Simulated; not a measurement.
# Geometry relaxation, with input and output: ZnO (part 1 of 3)

- system: ZnO (P1, 36 atoms in the cell)
- method: DFT PBEsol, scalar-relativistic, plane waves, PAW, no spin polarisation

The structure derives from a Materials Project entry. It belongs to a series of runs on one base structure; here: the perfect supercell shaken and relaxed.

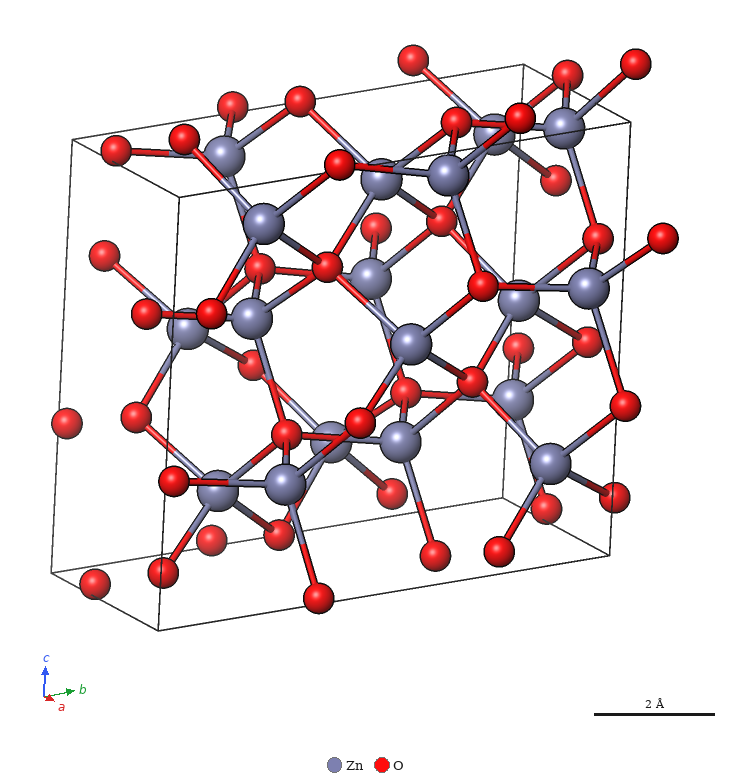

The structure as given in the input (ball-and-stick view of the cell of the calculation, seen slightly off an axis; bonded neighbours outside the cell are drawn too). An atom can appear more than once, as a periodic image. Near neighbours in the periodic cell (some may lie outside the picture): Zn has 4 O at 1.84 to 2.09 Å; O has 4 Zn at 1.84 to 2.09 Å.

**Summary**

| quantity | value |
| --- | --- |
| outcome | converged |
| space group (tolerance 0.01 Å) | P1 (1) → P6₃mc (186) |
| electrons treated | 324 |
| free energy | −69158.3321 eV |
| Fermi energy | 8.092 eV |
| gap on the k-point mesh | 1.98 eV |
| final volume | 424.11 Å³ |
| largest force (length of the vector) at the end | 0.025 eV/Å |
| final cell | a = 7.648 Å, b = 7.648 Å, c = 7.648 Å, α = 78.63°, β = 78.63°, γ = 78.63° |
| hardware | 8 threads of Arm Neoverse N1, 24 GiB of memory available, shared host |
| wall time | 62 s (CPU time 8 min) |
| peak memory | 1.9 GiB |

**Input file**
```yaml
crystal:
  lattice:
    - [0.0, 5.5954191282, 5.213936246]
    - [-4.8457751099, -2.7977095641, 5.213936246]
    - [4.8457751098, -2.7977095642, 5.213936246]
  atoms:
    - { symbol: Zn, position: [0.2845492462, 0.6120493593, 0.6104897303] }
    - { symbol: Zn, position: [0.6043703449, 0.617616031, 0.2755520024] }
    - { symbol: Zn, position: [0.281273514, 0.2724405822, 0.9512773707] }
    - { symbol: Zn, position: [0.2810737344, 0.9435874699, 0.2731396148] }
    - { symbol: Zn, position: [0.6092737685, 0.2712158439, 0.6212661918] }
    - { symbol: Zn, position: [0.9432384922, 0.6123731714, 0.9367932735] }
    - { symbol: Zn, position: [0.9369553356, 0.2833391716, 0.2801968193] }
    - { symbol: Zn, position: [0.6098016701, 0.9478073725, 0.9424442803] }
    - { symbol: Zn, position: [0.9431722738, 0.9382277096, 0.6194138752] }
    - { symbol: Zn, position: [0.2173381931, 0.5578427636, 0.2340955392] }
    - { symbol: Zn, position: [0.5519462033, 0.5595965398, 0.8848899744] }
    - { symbol: Zn, position: [0.2293993772, 0.2223358774, 0.5552484609] }
    - { symbol: Zn, position: [0.2186527933, 0.8887049344, 0.8865819106] }
    - { symbol: Zn, position: [0.5539410811, 0.2276424162, 0.2238902228] }
    - { symbol: Zn, position: [0.8888949067, 0.5610782641, 0.5486687189] }
    - { symbol: Zn, position: [0.8828646051, 0.2201401478, 0.8849429761] }
    - { symbol: Zn, position: [0.5597386564, 0.8776446785, 0.5507220779] }
    - { symbol: Zn, position: [0.8931145722, 0.8841813354, 0.2173675607] }
    - { symbol: O, position: [0.406587017, 0.7343272925, 0.738308391] }
    - { symbol: O, position: [0.7347156312, 0.7398483638, 0.4104692034] }
    - { symbol: O, position: [0.3991577896, 0.40701497, 0.0703280812] }
    - { symbol: O, position: [0.4090670334, 0.072866363, 0.4009489528] }
    - { symbol: O, position: [0.7480149211, 0.4001542065, 0.736051403] }
    - { symbol: O, position: [0.0780210681, 0.7339385679, 0.065569228] }
    - { symbol: O, position: [0.0663240059, 0.412663794, 0.4166202534] }
    - { symbol: O, position: [0.7320589532, 0.0708483048, 0.0857118887] }
    - { symbol: O, position: [0.0684923165, 0.0679879698, 0.729022228] }
    - { symbol: O, position: [0.3578257429, 0.6850519469, 0.3445124193] }
    - { symbol: O, position: [0.687962586, 0.6875711176, 0.0119497585] }
    - { symbol: O, position: [0.3492244738, 0.347911775, 0.6880613031] }
    - { symbol: O, position: [0.3463992621, 0.014338761, 0.0179057324] }
    - { symbol: O, position: [0.6874641349, 0.3426868156, 0.3513220469] }
    - { symbol: O, position: [0.0111900578, 0.6854661862, 0.6778440572] }
    - { symbol: O, position: [0.0196207502, 0.3501869084, 0.0169051427] }
    - { symbol: O, position: [0.6856977183, 0.0169250973, 0.6862067693] }
    - { symbol: O, position: [0.0218402133, 0.0137141717, 0.3455036435] }
basis:
  ecutwfc: 420
  xc_grid: 2
kpoints:
  mp_grid: { grid: [2, 2, 2], shift: [0.5, 0.5, 0.5] }
hamiltonian:
  xc: pbesol
scf:
  occupations: { method: gaussian, width: 0.02 }
output:
  forces: true
  stress: false
  eigenvalues: true
relax:
  adjacent_minimum: "off"
  f_tol: 0.03
  max_steps: 25
```

Launch command:
```bash
dft run input.yaml --threads 8 --pin off --max-ram 16384MiB --backend cpu --events-out ev --progress --plain --runs-dir out
```

**What the program printed**
```
Engine: dft, aarch64-unknown-linux-gnu
Pseudopotentials: kind: paw
Pseudopotential: Zn, paw, valence charge 12, recommended cutoff 420 eV (normal), Zn.paw
Pseudopotential: O, paw, valence charge 6, recommended cutoff 420 eV (normal), O.paw
Functional definition: PBEsol
  exchange = pbesol_x
  correlation = pbesol_c
Crystal: 36 atoms, lattice volume = 424.114 Å³
Basis set: ecut = 420 eV, 8291 PW (Γ), exchange–correlation on 108×108×108 points (8 copies of the dense FFT grid, shifted against one another)
Bands: 198, of which v1, the nominal top of the filled ones, is band 162 counted from 1 (161 counted from 0)
Symmetry: 1 space group operations
Space group: P1 (ITA 1), of the structure as read, at distance tolerance 7.5e-5 Å
k-points: 4 of 8 (time reversal used)
Non-local potential: Zn, projectors of the file, l = 0: 2, l = 1: 2, l = 2: 3, l = 3: 1
Non-local potential: O, projectors of the file, l = 0: 2, l = 1: 2, l = 2: 1
PAW form: soft (Blöchl's): semilocal exchange-correlation on the pseudo side does not see the compensation charge
PAW frozen core: Zn, regenerated for the run's functional, and the local potential with it (the file was generated under x = pbe(κ = 0.804, μ = 0.2195149727645171), c = pbe(β = 0.06672455060314922))
PAW frozen core: O, regenerated for the run's functional, and the local potential with it (the file was generated under x = pbe(κ = 0.804, μ = 0.2195149727645171), c = pbe(β = 0.06672455060314922))
PAW one-centre angular grid: Zn, 590 points (default); XC on 64 Gauss nodes
PAW one-centre angular grid: O, 110 points (default); XC on 64 Gauss nodes
Initial density: superposition of atomic densities (neutral atoms: chi_scale 0, normalization atom), corrected by the library's trained network
Initial wavefunctions: pseudopotential atomic-orbital guess
Functional: x = pbesol(κ = 0.804, μ = 0.12345679012345678), c = pbesol(β = 0.046)
SCF iter   1: F=—  HF=-69157.675592 eV  |F-HF|=—  |Δ(HF+E_count)|=         —  Δρ=1.57e-2  dr2=8.41e-1  ethr=1.77e-3  ⟨swp⟩=6.0  Hψ=2802  notcnv=0  defer=10
preconditioner: auto → Resta (q_TF=auto, 2.609 Å⁻¹)  ε∞=7.7  [insulator: Δε(μ)=1.843 eV  Ē_g=12.570 eV  σ=0.020 eV  W_gap=1.00  n_scr=130 (ndim 8)  ℏωp=32.5 eV  f_vac=0.035  D(μ)=0.00/eV (n_scr^D=0)  ε∞_Penn≈7.7]
SCF iter   2: F=—  HF=-69157.458673 eV  |F-HF|=—  |Δ(HF+E_count)|=   2.17e-1  Δρ=2.10e-3  dr2=9.59e-3  ethr=2.60e-4  ⟨swp⟩=2.8  Hψ=1524  notcnv=0  defer=121
SCF iter   3: F=—  HF=-69157.458396 eV  |F-HF|=—  |Δ(HF+E_count)|=   2.77e-4  Δρ=1.15e-3  dr2=4.32e-3  ethr=2.96e-6  ⟨swp⟩=1.5  Hψ=673  notcnv=0  defer=121
SCF iter   4: F=—  HF=-69157.458504 eV  |F-HF|=—  |Δ(HF+E_count)|=   1.08e-4  Δρ=4.45e-4  dr2=6.95e-4  ethr=1.33e-6  ⟨swp⟩=2.0  Hψ=1251  notcnv=0  defer=121
SCF iter   5: F=—  HF=-69157.458447 eV  |F-HF|=—  |Δ(HF+E_count)|=   5.64e-5  Δρ=1.61e-4  dr2=9.41e-5  ethr=2.15e-7  ⟨swp⟩=2.0  Hψ=1319  notcnv=0  defer=121
SCF iter   6: F=-69157.458503 eV  HF=-69157.458525 eV  |F-HF|=2.21e-5  |Δ(HF+E_count)|=   7.79e-5  Δρ=7.54e-5  dr2=1.77e-5  ethr=6.94e-9  ⟨swp⟩=10.8  Hψ=4357  notcnv=0
SCF 1 converged in 6 iterations: F = -69157.458503 eV  dr2 = 1.77e-5
  greatest PAW one-centre occupation: 0.988 electrons in one spin orbital (limit 2), on the Zn atom at site 16 (counted from 0), in its partial waves of l = 2
relax step   1: F+E_penalty+E_count = -69157.45850313 eV  Δ(F+E_penalty+E_count) = +0.000e0 eV  max|allowed force component| = 1.480e0 eV/Å  Δτ_max = 0.0000 Å  (6 SCF iters, dr2 threshold 2.25e-5 eV, accepted)
Initial density: handed on by an earlier stage of this run
Initial wavefunctions: those handed on with the density
iter 1 solved again at ethr=1.65e-5 eV; its pass at ethr=3.10e-3 eV (dr2=5.36e-2 eV) is discarded
SCF iter   1: F=—  HF=-69157.969511 eV  |F-HF|=—  |Δ(HF+E_count)|=         —  Δρ=5.37e-3  dr2=5.50e-2  ethr=1.65e-5  ⟨swp⟩=1.8  Hψ=2260  notcnv=0  defer=121
preconditioner: auto → Resta (q_TF=auto, 2.609 Å⁻¹)  ε∞=7.6  [insulator: Δε(μ)=1.958 eV  Ē_g=12.628 eV  σ=0.020 eV  W_gap=1.00  n_scr=130 (ndim 8)  ℏωp=32.5 eV  f_vac=0.031  D(μ)=0.00/eV (n_scr^D=0)  ε∞_Penn≈7.6]
SCF iter   2: F=—  HF=-69157.951371 eV  |F-HF|=—  |Δ(HF+E_count)|=   1.81e-2  Δρ=2.63e-3  dr2=1.36e-2  ethr=1.65e-5  ⟨swp⟩=3.0  Hψ=1270  notcnv=0  defer=121
SCF iter   3: F=—  HF=-69157.947070 eV  |F-HF|=—  |Δ(HF+E_count)|=   4.30e-3  Δρ=7.40e-4  dr2=1.86e-3  ethr=4.19e-6  ⟨swp⟩=2.0  Hψ=1270  notcnv=0  defer=121
SCF iter   4: F=—  HF=-69157.946644 eV  |F-HF|=—  |Δ(HF+E_count)|=   4.26e-4  Δρ=2.14e-4  dr2=3.02e-4  ethr=5.73e-7  ⟨swp⟩=2.0  Hψ=1318  notcnv=0  defer=121
SCF iter   5: F=—  HF=-69157.946657 eV  |F-HF|=—  |Δ(HF+E_count)|=   1.27e-5  Δρ=1.46e-4  dr2=1.01e-4  ethr=9.33e-8  ⟨swp⟩=2.0  Hψ=1247  notcnv=0  defer=121
SCF iter   6: F=-69157.946618 eV  HF=-69157.946624 eV  |F-HF|=6.02e-6  |Δ(HF+E_count)|=   3.27e-5  Δρ=4.30e-5  dr2=1.37e-5  ethr=3.09e-8  ⟨swp⟩=8.5  Hψ=4005  notcnv=0
SCF 2 converged in 6 iterations: F = -69157.946618 eV  dr2 = 1.37e-5
  greatest PAW one-centre occupation: 0.987 electrons in one spin orbital (limit 2), on the Zn atom at site 16 (counted from 0), in its partial waves of l = 2
relax step   2: F+E_penalty+E_count = -69157.94661809 eV  Δ(F+E_penalty+E_count) = -4.881e-1 eV  max|allowed force component| = 9.661e-1 eV/Å  Δτ_max = 0.0525 Å  (6 SCF iters, dr2 threshold 1.00e-4 eV, accepted)
SCF iter   1: F=—  HF=-69158.424629 eV  |F-HF|=—  |Δ(HF+E_count)|=         —  Δρ=9.83e-3  dr2=1.93e-1  ethr=4.42e-4  ⟨swp⟩=4.0  Hψ=1879  notcnv=0  defer=121
preconditioner: auto → Resta (q_TF=auto, 2.609 Å⁻¹)  ε∞=7.6  [insulator: Δε(μ)=1.981 eV  Ē_g=12.628 eV  σ=0.020 eV  W_gap=1.00  n_scr=130 (ndim 8)  ℏωp=32.5 eV  f_vac=0.030  D(μ)=0.00/eV (n_scr^D=0)  ε∞_Penn≈7.6]
SCF iter   2: F=—  HF=-69158.350097 eV  |F-HF|=—  |Δ(HF+E_count)|=   7.45e-2  Δρ=4.69e-3  dr2=4.59e-2  ethr=5.96e-5  ⟨swp⟩=3.0  Hψ=1511  notcnv=0  defer=121
SCF iter   3: F=—  HF=-69158.332951 eV  |F-HF|=—  |Δ(HF+E_count)|=   1.71e-2  Δρ=1.14e-3  dr2=4.15e-3  ethr=1.42e-5  ⟨swp⟩=2.0  Hψ=1270  notcnv=0  defer=121
SCF iter   4: F=—  HF=-69158.331987 eV  |F-HF|=—  |Δ(HF+E_count)|=   9.65e-4  Δρ=3.63e-4  dr2=6.47e-4  ethr=1.28e-6  ⟨swp⟩=2.0  Hψ=1293  notcnv=0  defer=121
SCF iter   5: F=—  HF=-69158.332116 eV  |F-HF|=—  |Δ(HF+E_count)|=   1.30e-4  Δρ=1.98e-4  dr2=2.14e-4  ethr=2.00e-7  ⟨swp⟩=2.0  Hψ=1247  notcnv=0  defer=121
SCF iter   6: F=-69158.332050 eV  HF=-69158.332070 eV  |F-HF|=2.02e-5  |Δ(HF+E_count)|=   4.68e-5  Δρ=7.24e-5  dr2=3.76e-5  ethr=1.80e-8  ⟨swp⟩=9.8  Hψ=4029  notcnv=0
SCF 3 converged in 6 iterations: F = -69158.332050 eV  dr2 = 3.76e-5
  greatest PAW one-centre occupation: 0.987 electrons in one spin orbital (limit 2), on the Zn atom at site 12 (counted from 0), in its partial waves of l = 2
relax step   3: F+E_penalty+E_count = -69158.33204955 eV  Δ(F+E_penalty+E_count) = -3.854e-1 eV  max|allowed force component| = 2.533e-2 eV/Å  Δτ_max = 0.0746 Å  (6 SCF iters, dr2 threshold 5.83e-5 eV, accepted)
iter 1 solved again at ethr=1.16e-8 eV; its pass at ethr=3.10e-3 eV (dr2=3.77e-5 eV) is discarded
SCF iter   1: F=—  HF=-69158.332271 eV  |F-HF|=—  |Δ(HF+E_count)|=         —  Δρ=7.27e-5  dr2=3.77e-5  ethr=1.16e-8  ⟨swp⟩=1.0  Hψ=1856  notcnv=0
preconditioner: auto → Resta (q_TF=auto, 2.609 Å⁻¹)  ε∞=7.6  [insulator: Δε(μ)=1.975 eV  Ē_g=12.614 eV  σ=0.020 eV  W_gap=1.00  n_scr=130 (ndim 8)  ℏωp=32.5 eV  f_vac=0.030  D(μ)=0.00/eV (n_scr^D=0)  ε∞_Penn≈7.6]
SCF iter   2: F=—  HF=-69158.332066 eV  |F-HF|=—  |Δ(HF+E_count)|=   2.05e-4  Δρ=3.95e-5  dr2=1.87e-5  ethr=1.16e-8  ⟨swp⟩=2.0  Hψ=1041  notcnv=0
SCF iter   3: F=—  HF=-69158.332065 eV  |F-HF|=—  |Δ(HF+E_count)|=   9.31e-7  Δρ=3.04e-5  dr2=7.36e-6  ethr=5.78e-9  ⟨swp⟩=2.5  Hψ=1121  notcnv=0
SCF iter   4: F=—  HF=-69158.332064 eV  |F-HF|=—  |Δ(HF+E_count)|=   1.24e-6  Δρ=9.18e-6  dr2=3.20e-7  ethr=2.27e-9  ⟨swp⟩=2.0  Hψ=1247  notcnv=0
SCF iter   5: F=-69158.332064 eV  HF=-69158.332064 eV  |F-HF|=3.54e-9  |Δ(HF+E_count)|=   4.09e-8  Δρ=3.50e-6  dr2=5.83e-8  ethr=3.09e-11  ⟨swp⟩=6.8  Hψ=3216  notcnv=0
SCF 4 converged in 5 iterations: F = -69158.332064 eV  dr2 = 5.83e-8
  greatest PAW one-centre occupation: 0.987 electrons in one spin orbital (limit 2), on the Zn atom at site 14 (counted from 0), in its partial waves of l = 2
relax step   4: F+E_penalty+E_count = -69158.33206420 eV  Δ(F+E_penalty+E_count) = -1.465e-5 eV  max|allowed force component| = 2.508e-2 eV/Å  Δτ_max = 0.0000 Å  (5 SCF iters, accepted)
```

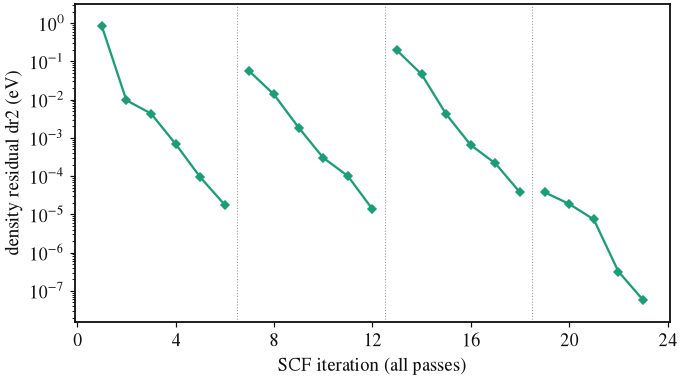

Convergence of the self-consistent field: density residual dr2 against the SCF iteration. The dotted lines part the SCF passes of the relaxation: geometry steps, rejected trials and re-solves on a re-selected basis. The passes take 6, 6, 6 and 5 iterations.

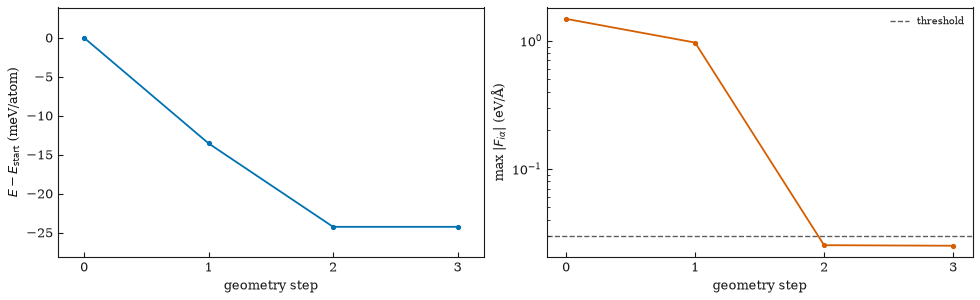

Progress of the relaxation, step by step (the first geometry is step 0 here and step 1 in the log).

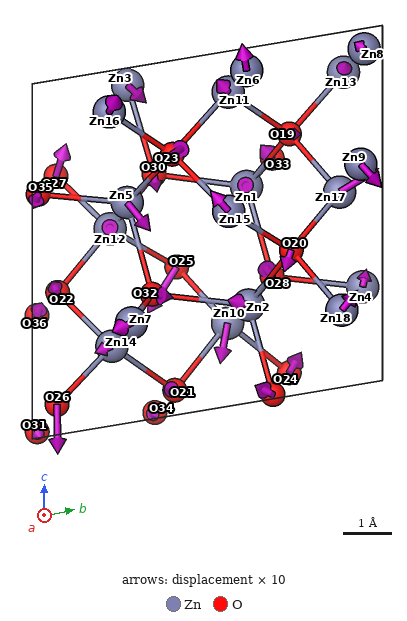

The starting structure with the displacements as pink arrows, magnified 10 times (ball-and-stick view of the cell of the calculation, along the a axis). After 3 geometry steps the energy has fallen by 24.3 meV per atom. The largest force component goes from 1.5 to 0.025 eV/Å. O25 moves most: 0.12 Å. By element the largest moves are O 0.12 Å, Zn 0.10 Å. The cell doesn't change. Among the contacts that change: Zn17–O20 1.837 → 1.966 Å, Zn2–O28 1.852 → 1.967 Å, Zn17–O35 2.090 → 1.976 Å, Zn15–O25 1.859 → 1.967 Å. Among the angles that change: Zn8–O26–Zn16 101.5° → 108.6°, Zn14–O26–Zn18 117.4° → 110.3°, O21–Zn10–O24 103.6° → 110.2°. The space group (tolerance 0.01 Å) goes from P1 (No. 1) to P6_3mc (No. 186). (Atoms are counted from 1 in the order of the input.)
